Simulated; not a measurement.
**C$_{4}$H$_{8}$Si: single-point calculation**

- system: C$_{4}$H$_{8}$Si
- method: RKS B3LYP-d3bj/def2-TZVPD

Some settings of this run were made unusual or wrong on purpose. The geometry comes from this level: PBE0-D4/def2-TZVP.

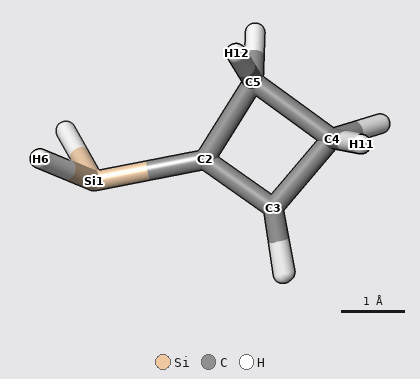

Fig. 1: The structure (stick view, seen at a tilt; atoms are numbered from 1 in the order of the input). Bond lengths as drawn: C–C 1.34 to 1.55 Å, C–H 1.06 to 1.09 Å, C–Si 1.85 Å, H–H 0.05 Å and H–Si 1.49 Å.

## Input
```yaml
crystal:
  periodic: [false, false, false]
  atoms:
    - {symbol: Si, position_ang: [-1.923600, 0.911113, 0.061055]}
    - {symbol: C, position_ang: [-0.287422, 0.044946, 0.027446]}
    - {symbol: C, position_ang: [0.081306, -1.230417, 0.227754]}
    - {symbol: C, position_ang: [1.547916, -0.992615, 0.002192]}
    - {symbol: C, position_ang: [1.144973, 0.490294, -0.233736]}
    - {symbol: H, position_ang: [-1.926365, 1.991469, 1.085254]}
    - {symbol: H, position_ang: [-2.213060, 1.540574, -1.256577]}
    - {symbol: H, position_ang: [-0.432335, -2.126145, 0.469225]}
    - {symbol: H, position_ang: [-0.482335, -2.126145, 0.469225]}
    - {symbol: H, position_ang: [1.984117, -1.498249, -0.863966]}
    - {symbol: H, position_ang: [2.196279, -1.165448, 0.865855]}
    - {symbol: H, position_ang: [1.553454, 1.200082, 0.490250]}
    - {symbol: H, position_ang: [1.341389, 0.867080, -1.240841]}
basis:
  gaussian: {orbitals: def2-TZVPD, fitting: {mean_field: def2-universal-jkfit}, point_charges: [{charge: -1.00, position_ang: [5.187, 0.474, 0.558]}]}
hamiltonian: {xc: {name: B3LYP}, dispersion: d3bj}
```

Launched with:
```bash
dft run in.yaml --threads 4 --pin off --events-out ev --progress --plain --max-ram 10444MiB
```

## Output
```
Functional definition: B3LYP
  name "B3LYP"
  cite "Stephens, Devlin, Chabalowski & Frisch, J. Phys. Chem. 98, 11623 (1994) doi:10.1021/j100096a001"
  cite "Becke, Phys. Rev. A 38, 3098 (1988) doi:10.1103/PhysRevA.38.3098"
  cite "Lee, Yang & Parr, Phys. Rev. B 37, 785 (1988) doi:10.1103/PhysRevB.37.785"
  cite "Vosko, Wilk & Nusair, Can. J. Phys. 58, 1200 (1980) doi:10.1139/p80-159"
  parameter a0 = 0.2
  parameter ax = 0.72
  parameter ac = 0.81
  exchange = (1 - a0 - ax)*slater_x + ax*b88_x + a0*exact_x
  correlation = (1 - ac)*vwn_rpa_c + ac*lyp_c
572 factors; integrals over basis functions are off by at most 6.2e-1 eV
mean field evaluation 1: about -11885.7090 eV, gradient 8.3e1 eV
mean field evaluation 2: about -11789.6218 eV, gradient 1.9e2 eV
mean field evaluation 4: about -11905.8248 eV, gradient 1.5e1 eV
mean field evaluation 8: about -11906.3542 eV, gradient 1.6e-1 eV
mean field evaluation 16: about -11906.3116 eV, gradient 1.2e-3 eV
mean field -11906.31156761 eV, -437.5488797218 hartree, gradient 4.7e-5 eV, S^2 0.000000; 2 other end points of the search recorded, 1 dependent functions left out
reference -11906.31189306 eV, -437.5488916820 hartree; 23, 23 occupied and 239, 239 virtual orbitals, 572 factors
Total energy: -11906.82638441 eV, -437.5677988902 hartree
```

## Outcome

| quantity | value |
| --- | --- |
| outcome | converged |
| total energy | −11906.8264 eV |
| mean-field energy | −11906.3119 eV |
| dispersion energy | −0.5145 eV |
| SCF solution under orbital rotations | stable |
| hardware | 4 threads of Intel Xeon @ 2.50GHz, 15 GiB of memory available, shared host |
| wall time | 4.8 s (CPU time 17 s) |
| peak memory | 0.44 GiB |

The input was spoiled on purpose: two atoms are placed far too close. The program still converged, but the numbers can't be taken as results for the intended system.
